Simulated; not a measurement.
## F_O in LaOF (P4/nmm): charge-transition levels and formation energies

Wanted: the transition levels of a antisite in LaOF (P4/nmm), from a cell of 72 host atoms with 1 O taken out and 1 F put in.

Method: place-levels on PBEsol runs: charge-transition levels and formation energies with image-charge correction and potential alignment at the atomic sites.

## (1) The starting structure

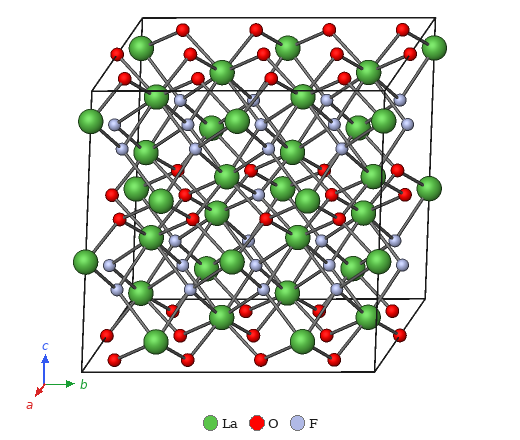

The starting structure, seen slightly off an axis (lanthanum green, oxygen red, fluorine light blue). Some periodic images of atoms are drawn too.

The cell holds 72 atoms: 24 La, 23 O and 25 F. Cell: a = 9.034 Å, b = 11.427 Å, c = 11.556 Å, α = 90.0°, β = 90.0°, γ = 108.4°. It derives from LaOF (space group P4/nmm). Nearest the centre at fractional (0.667, 0.667, 0.250): F45 at 0.00 Å, La39 at 2.37 Å, La42 at 2.37 Å, La41 at 2.37 Å, La38 at 2.37 Å, O46 at 2.86 Å, O12 at 2.86 Å, O48 at 2.86 Å.

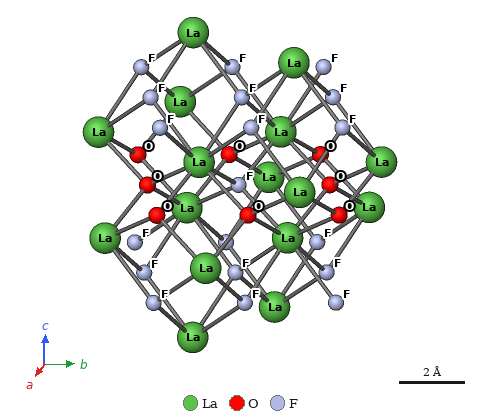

The atoms within 5 Å of the centre.

The host's dielectric constants go in as inputs: (3.78, 3.78, 3.33) for the electrons alone, (17.99, 17.99, 12.96) with the ions, computed on the host (DFPT, PBEsol, on the r2SCAN cell), and a cell off the functional's own equilibrium shifts the ionic part.

The cell's shortest repeat is 9.0 Å.

## (2) The runs of each charge state

Levels follow from differences of total energies between charge states, each relaxed by itself.

Random displacements of about 0.05 Å break the site symmetry at the start, so that the relaxation can reach a distorted minimum if there is one. Forces are taken at one point at (¼, ¼, ¼). The cell holds 1 electron fewer than the neutral one, with a uniform background that keeps it neutral on the whole.

The sampling was tested on the host first: at the k-points planned (1x1x1 shifted 0.25 0.25 0.25) its energy lies 0.000 eV an atom from the dense-mesh value, under the bound of 0.02 eV set for this test; that bounds the host's error, not the defect's.

One state's input; the others differ in charge, spin, start and seed, and in occupations where the table says so.

qp1.relax/input.yaml

```yaml
crystal:
  lattice:
    - [8.08045284, 4.04022642, 0.0]
    - [-8.08045284, 8.08045284, 0.0]
    - [0.0, 0.0, 11.55571161]
  atoms:
    - { symbol: La, position: [0.16666667, 0.41666667, 0.35805185] }
    - { symbol: La, position: [0.5, 0.25, 0.35805185] }
[... 4 atom lines left out ...]
    - { symbol: O, position: [0.0, 0.0, 0.25] }
    - { symbol: O, position: [0.33333333, 0.33333333, 0.25] }
[... 3 atom lines left out ...]
    - { symbol: O, position: [0.66666667, 0.41666667, 0.25] }
[... 2 atom lines left out ...]
    - { symbol: F, position: [0.66666667, 0.41666667, 0.0] }
[... 17 atom lines left out ...]
    - { symbol: F, position: [0.66666667, 0.41666667, 0.5] }
[... 4 atom lines left out ...]
    - { symbol: La, position: [0.5, 0.75, 0.35805185] }
    - { symbol: La, position: [0.83333333, 0.58333333, 0.35805185] }
[... 1 atom line left out ...]
    - { symbol: La, position: [0.5, 0.5, 0.14194815] }
    - { symbol: La, position: [0.83333333, 0.83333333, 0.14194815] }
    - { symbol: O, position: [0.0, 0.5, 0.25] }
    - { symbol: O, position: [0.33333333, 0.83333333, 0.25] }
    - { symbol: F, position: [0.66666667, 0.66666667, 0.25] }
    - { symbol: O, position: [0.0, 0.75, 0.25] }
    - { symbol: O, position: [0.33333333, 0.58333333, 0.25] }
    - { symbol: O, position: [0.66666667, 0.91666667, 0.25] }
    - { symbol: F, position: [0.0, 0.75, 0.0] }
[... 1 atom line left out ...]
    - { symbol: F, position: [0.66666667, 0.91666667, 0.0] }
[... 2 atom lines left out ...]
    - { symbol: F, position: [0.66666667, 0.66666667, 0.0] }
[... 12 atom lines left out ...]
    - { symbol: F, position: [0.0, 0.75, 0.5] }
[... 4 atom lines left out ...]
    - { symbol: F, position: [0.66666667, 0.66666667, 0.5] }
  host:
    repeats: [1, 2, 2]
    atoms:
      - { symbol: La, position: [0.16666667, 0.83333333, 0.71610369] }
      - { symbol: La, position: [0.5, 0.5, 0.71610369] }
      # ... 16 more atoms of the perfect host
total_charge: 1
basis:
  ecutwfc: 420
  xc_grid: 2
hamiltonian:
  xc: pbesol
kpoints:
  mp_grid: { grid: [1, 1, 1], shift: [0.25, 0.25, 0.25] }
scf:
  occupations: { method: fixed }
  max_iter: 100
output:
  forces: true
  charged_corrections:
    epsilon: [3.78, 3.78, 3.33]
    static_epsilon: [17.99, 17.99, 12.96]
    defect_position: [0.666667, 0.666667, 0.25]
relax:
  f_tol: 0.02
  max_steps: 80
  random_displacement: { amplitude: 0.05, seed: 1413 }
checkpoint:
  write: "../qp1.relax.run"
  compress: false
  write_wavefunctions: true
  write_every: 100000
```

The run is started by

```sh
$ dft run input.yaml --threads 4 --pin off --max-ram 7536MiB --backend cpu --events-out ev --progress --plain --runs-dir out
```

Defect states can disperse in a cell of this size, so the energy is taken again at a 2×2×2 shifted mesh, on the relaxed structure.

The run of this state that the levels use, under PBEsol:

qp1.point/input.yaml

```yaml
crystal:
  checkpoint: "../qp1.relax.run"
  host: checkpoint
total_charge: 1
basis:
  ecutwfc: 420
  xc_grid: 2
hamiltonian:
  xc: pbesol
kpoints:
  mp_grid: { grid: [2, 2, 2], shift: [0.5, 0.5, 0.5] }
scf:
  occupations: { method: fermi_dirac, width: 0.01 }
  max_iter: 100
output:
  forces: true
  eigenvalues: true
  charged_corrections:
    epsilon: [3.78, 3.78, 3.33]
    static_epsilon: [17.99, 17.99, 12.96]
    defect_position: [0.666667, 0.666667, 0.25]
  eigenstates: { localisation: true }
  populations: true
  band_densities: [{ bands: [v1, v1] }, { bands: [c1, c1] }]
  write_density: true
  write_potential: true
  volumetric_format: npy
  elf: true
checkpoint:
  read: "../qp1.relax.run"
  write: "../qp1.point.run"
  compress: false
  write_wavefunctions: false
  write_every: 100000
```

Relaxations under PBEsol at one point at (¼, ¼, ¼); times on 4 threads of Intel Xeon Platinum 8259CL at 2.50GHz (Skylake/Cascade Lake), shared host:

| charge | moment (μB) | occupations | outcome | steps | largest displacement against the far atoms (Å) | time |
| --- | --- | --- | --- | --- | --- | --- |
| 0 | 1 | fixed | converged | 12 | 0.12 | 8.3 min |
| +1 | 0 | fixed | converged | 5 | 0.12 | 84 s |

Single points under PBEsol at a 2×2×2 shifted mesh; times on 4 threads of Intel Xeon Platinum 8259CL at 2.50GHz (Skylake/Cascade Lake), shared host:

| charge | moment (μB) | occupations | outcome | time |
| --- | --- | --- | --- | --- |
| 0 | 1 | fermi-dirac | converged | 4.8 min |
| +1 | 0 | fermi-dirac | converged | 2 min |

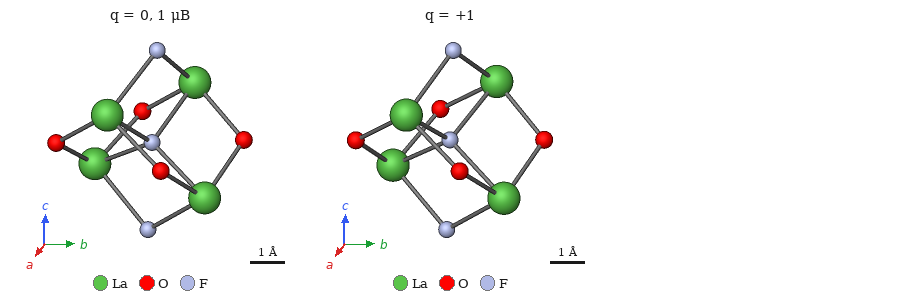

The structures near the centre after relaxation with PBEsol, by charge.

Distances (Å) from F45 to the nearest atoms after relaxation with PBEsol:

| charge | moment (μB) | 1. | 2. | 3. | 4. | 5. | 6. |
| --- | --- | --- | --- | --- | --- | --- | --- |
| 0 | 1 | La 2.42 | La 2.46 | La 2.49 | La 2.49 | O 2.75 | O 2.77 |
| +1 | 0 | La 2.48 | La 2.48 | La 2.49 | La 2.49 | O 2.79 | O 2.79 |

## (3) place-levels, PBEsol

A charged cell interacts with its images and the background, and its potential has another zero than the host's. place-levels removes the first by a point-charge model, screened by the static dielectric constant since the ions have relaxed around the charge, and the second by comparing potentials at atoms far from the defect.

The host is a run of the defect-free crystal in the same cutoffs, grids and k-points, so that basis and sampling errors cancel in part in the differences. Its band edges come from a run of the primitive cell that searches the zone for them. The host is run in a cell of 18 atoms on a matching mesh. Chemical potentials are energies per atom of O (O2 molecule) and F (F2 molecule), run with the same functional and cutoff.

levels.point.yaml

```yaml
host:
  run: host.point.run
  levels_from: { run: edges.point.run }
states: [q0_M1.point.run, qp1.point.run]
geometry_from:
  q0_M1.point.run: q0_M1.relax.run
  qp1.point.run: qp1.relax.run
  host.point.run: host.relax.run
chemical_potentials:
  O:
    energy: -558.282649
    dataset: "<sha256 of the dataset>"
  F:
    energy: -797.642924
    dataset: <sha256 of the dataset>
epsilon: [3.78, 3.78, 3.33]
static_epsilon: [17.99, 17.99, 12.96]
vertical:
  - { from: qp1.point.run, to: qp1.point_neutral.run }
```

The run is started by

```sh
$ dft place-levels levels.point.yaml -- --threads 4 --pin off --max-ram 7536MiB
```

Numbers of over 12 decimals in the logs are rounded to 6 here.

What it wrote:

```text
[... repeated set-up lines and file paths are left out, and long positions are rounded to six places ...]
(+1/0) 4.408 eV above the valence edge, 0.198 eV under the conduction edge
formation energy of charge +1: -3.144 eV with the Fermi level at the valence edge
formation energy of charge 0: +1.264 eV with the Fermi level at the valence edge
vertical +1 to 0: no energy, since no alignment is typed
  the change from vertical[0].from (qp1.point.run) to vertical[0].to (qp1.point_neutral.run): by its potential at epsilon [3.78, 3.78, 3.33] it stands at 0.167 0.667 0.248, with an rms radius of about 6.1 Å (3.2 4.0 3.3 Å across the planes of the cell's [...]
  edges by pbesol of host.levels_from (edges.point.run), its mesh sampled to repeats of 28.28 Å (the valence edge +0.028 eV and the conduction edge -0.053 eV from those of the host's own run), gap 4.605 eV; the host is sampled to repeats of 24.24 Å
  the defect's cells are sampled to repeats of 24.24 Å, like sampling
  charge +1: -180943.5526 eV with its correction of +0.100 eV, at epsilon [17.99, 17.99, 12.96], aligned at sites: -0.0159 eV, mean over 49 atomic sites at or beyond 4.52 Å from the defect at [0.6667, 0.6667, 0.2500], with +0.000000 for the charge's moments [...]
  charge 0: +0.000 eV for its dipole among its images, +0.011 omitted
  of states[1] (qp1.point.run): it parts from the run at its places by a charge that spreads by about 3.2 Å along one vector (1.5 Å or more is wide), by its potential at epsilon [3.78, 3.78, 3.33], taken for that of held ions (one typed too small widens it), [...]
  of vertical[0].from (qp1.point.run): its displacements don't fall off away from the defect: farther atoms stand 0.011 Å off the host's places. [...]
  vertical[0].to (qp1.point_neutral.run): levels filled in part (TS 0.012 eV): its energy is of no whole electron's
  of vertical[0].to (qp1.point_neutral.run): its displacements don't fall off away from the defect: farther atoms stand 0.011 Å off the host's places. [...]
```

It took 0.35 s on 4 threads of Intel Xeon Platinum 8259CL at 2.50GHz (Skylake/Cascade Lake), shared host.

Under PBEsol the gap is 4.61 eV, (+1/0) 4.41 eV.

Levels between the charges placed, in eV above the valence top:

|  | gap (eV) | (+1/0) |
| --- | --- | --- |
| PBEsol | 4.61 | 4.41 |

Corrections by state:

| charge | moment (μB) | image terms and alignment (eV) | band filling (eV) | ε used | over the lowest of its charge, as the program ranks them, band filling apart (eV) |
| --- | --- | --- | --- | --- | --- |
| +1 | 0.0 | 0.100 | - | principal values (12.96, 17.99, 17.99) | 0.000 |
| 0 | 1.0 | 0.000 | - | - | 0.000 |

The charged structures listed were also run neutral, and place-levels reads from each pair, by the potential or the spins, how wide the charge is by which they differ; that can be the carrier of either run.

| charge | rms radius (Å) | spread where it is widest against the cell (Å) | wide from (Å) | reading |
| --- | --- | --- | --- | --- |
| +1 | 6.1 | 3.24 | 1.48 | wide |

The neutral runs of these pairs need not share the spin of the lowest neutral state, and very wide values only mean spread over the cell.

From the program's caveats on the states, each cut to its opening words:

- charge +1: it parts from the run at its places by a charge that spreads by about 3.2 Å along one vector (1.5 Å or more is wide), by its potential at epsilon [3.78, 3.78, [...]
- charge +1: its displacements don't fall off away from the defect: farther atoms stand 0.011 Å off the host's places

Chemical potentials of the elements' reference phases, run alike. Formation energy by charge state (elemental references; gap 4.61 eV):

| charge | at valence top (eV) | at conduction bottom (eV) | correction included (eV) |
| --- | --- | --- | --- |
| +1 | -3.14 | 1.46 | 0.10 |
| 0 | 1.26 | 1.26 | 0.00 |

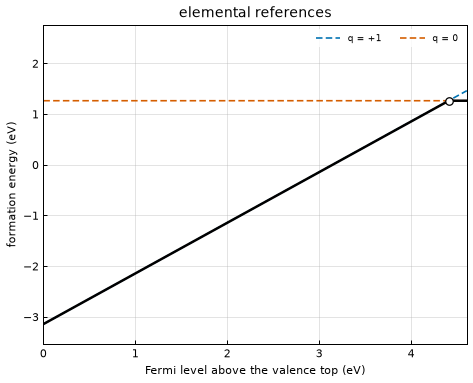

Formation energy against Fermi level; the thick line follows the lowest charge state and circles mark the transition levels.

Charge transition levels, in eV, zero at the valence-band top of the host:

|  | conduction bottom | valence top |
| --- | --- | --- |
| F_O | 4.61 | 0.00 |

|  | level | energy (eV) |
| --- | --- | --- |
| F_O | (+1/0) | 4.41 |

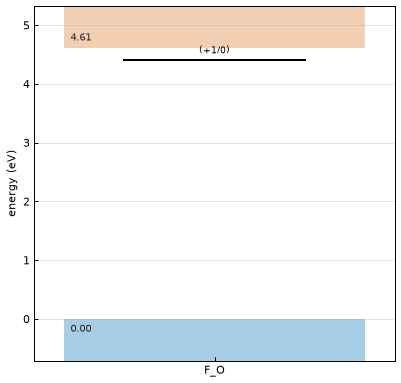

Charge transition levels. Shaded: valence and conduction bands.

## (4) The same at the relaxations' own k-points

The relaxations' own energies give the levels at their sampling, for comparison.

levels.relax_mesh.yaml

```yaml
host:
  run: host.relax.run
  levels_from: { run: edges.relax.run }
states: [q0_M1.relax.run, qp1.relax.run]
chemical_potentials:
  O:
    energy: -558.282649
    dataset: "<sha256 of the dataset>"
  F:
    energy: -797.642924
    dataset: <sha256 of the dataset>
```

The run is started by

```sh
$ dft place-levels levels.relax_mesh.yaml -- --threads 4 --pin off --max-ram 7536MiB
```

What it wrote:

```text
(+1/0) 4.414 eV above the valence edge, 0.191 eV under the conduction edge
formation energy of charge +1: -3.147 eV with the Fermi level at the valence edge
formation energy of charge 0: +1.268 eV with the Fermi level at the valence edge
  edges by pbesol of host.levels_from (edges.relax.run), its mesh sampled to repeats of 28.28 Å (the valence edge +0.078 eV and the conduction edge -0.059 eV from those of the host's own run), gap 4.605 eV; the host is sampled to repeats of 14.67 Å
[... the lines on each state left out ...]
```

Elapsed: 0.15 s, on 4 threads.

Levels between neighbouring charges, in eV above the valence top:

|  | gap (eV) | (+1/0) |
| --- | --- | --- |
| one point at (¼, ¼, ¼) | 4.61 | 4.41 |
| a 2×2×2 shifted mesh | 4.61 | 4.41 |

Going from one point at (¼, ¼, ¼) to a 2×2×2 shifted mesh moves the levels that carry no band-filling term by up to 0.01 eV and formation energies against the elements by up to 0.00 eV.

## (5) place-levels, r2SCAN

r2SCAN on the same structure is run to see how far the result rests on the functional, though not on the errors that semilocal functionals share; the sampling changes too, to one point at (¼, ¼, ¼), so differences hold both changes.

qp1.r2scan/input.yaml

```yaml
crystal:
  checkpoint: "../qp1.relax.run"
  host: checkpoint
total_charge: 1
basis:
  ecutwfc: 500
  xc_grid: 2
hamiltonian:
  xc: r2scan
kpoints:
  mp_grid: { grid: [1, 1, 1], shift: [0.25, 0.25, 0.25] }
scf:
  occupations: { method: fermi_dirac, width: 0.01 }
  max_iter: 100
output:
  forces: true
  eigenvalues: true
  charged_corrections:
    epsilon: [3.78, 3.78, 3.33]
    static_epsilon: [17.99, 17.99, 12.96]
    defect_position: [0.666667, 0.666667, 0.25]
checkpoint:
  write: "../qp1.r2scan.run"
  compress: false
  write_wavefunctions: false
  write_every: 100000
```

Run time: 50 s. Hardware: 4 threads; peak memory 3.4 GiB; 3.2 min of CPU time.

levels.r2scan.yaml

```yaml
host:
  run: host.r2scan.run
  levels_from: { run: edges.r2scan.run }
states: [q0_M1.r2scan.run, qp1.r2scan.run]
geometry_from:
  q0_M1.r2scan.run: q0_M1.relax.run
  qp1.r2scan.run: qp1.relax.run
  host.r2scan.run: host.relax.run
chemical_potentials:
  O:
    energy: -565.983079
    dataset: "<sha256 of the dataset>"
  F:
    energy: -806.855705
    dataset: <sha256 of the dataset>
```

The run is started by

```sh
$ dft place-levels levels.r2scan.yaml -- --threads 4 --pin off --max-ram 7536MiB
```

What it wrote:

```text
(+1/0) 4.831 eV above the valence edge, 0.276 eV under the conduction edge
formation energy of charge +1: -3.604 eV with the Fermi level at the valence edge
formation energy of charge 0: +1.227 eV with the Fermi level at the valence edge
  edges by r2scan of host.levels_from (edges.r2scan.run), its mesh sampled to repeats of 28.28 Å (the valence edge +0.076 eV and the conduction edge -0.061 eV from those of the host's own run), gap 5.106 eV; the host is sampled to repeats of 14.67 Å
[... the lines on each state left out ...]
```

It took 0.23 s on 4 threads.

Under r2SCAN the gap is 5.11 eV, (+1/0) 4.83 eV.

## (6) The ladder

Levels between neighbouring charges, in eV above each run's own valence top:

|  | gap (eV) | (+1/0) | CPU time a state at this stage (restarts are quicker than cold starts) |
| --- | --- | --- | --- |
| PBEsol, 2×2×2 shifted mesh | 4.61 | 4.41 | 13 min |
| r2SCAN on PBEsol structures, (¼, ¼, ¼) | 5.11 | 4.83 | 8.2 min |

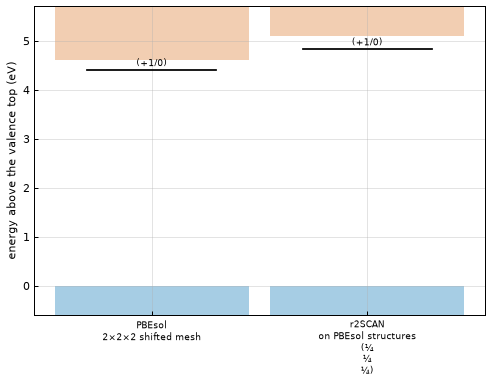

Levels between stable charges at each rung, each against its own band edges (shaded).

## (7) Results

* gap of the host: 4.61 eV (PBEsol)
* level (plus 1/0): 4.41 eV above the valence top
* lowest of the charges placed, just above the valence top (0.02 eV): +1
* lowest of the charges placed, just below the conduction bottom (0.02 eV): 0
* lowest formation energy at mid-gap of the charges run, elemental references: -0.84 eV

What this shows: Of the charges placed (0 and +1), the lowest changes at 4.41 eV (+1/0) above the valence top, in a gap of 4.61 eV. Charges above +1 and below 0 were not placed, so these runs say nothing of levels that involve them. States placed: +1 at 0 μB; 0 at 1 μB. Other spin states or structures, where not listed, weren't placed. Going from one point at (¼, ¼, ¼) to a 2×2×2 shifted mesh moves the levels that carry no band-filling term by up to 0.01 eV and formation energies against the elements by up to 0.00 eV. Limits: PBEsol makes the gap too small and tends to spread out bound carriers; where a gas molecule sets a chemical potential or the host's formation energy, its binding is uncorrected; spin–orbit coupling, which can matter with heavy atoms, is left out.

[Logs are printed without paths, hosts, clocks, repeated set-up lines and the standing remarks that a program may print on its own settings, such as how far it seeks lower states.]

[Hosts, paths, dates, database ids (printed as entryN), source tags and the programs' standing remarks are cut or masked in the printed files.]

[Where a table of states has a column of steps, it counts the stored structures, which are thinned; the runs took as many ionic steps or more.]

[A defect's name tells the site on which it was built; relaxed atoms can leave that site.]

[For some hosts the program warned that the k-mesh of the response run may be too coarse for force constants and the static dielectric constant; such warnings are not shown here.]
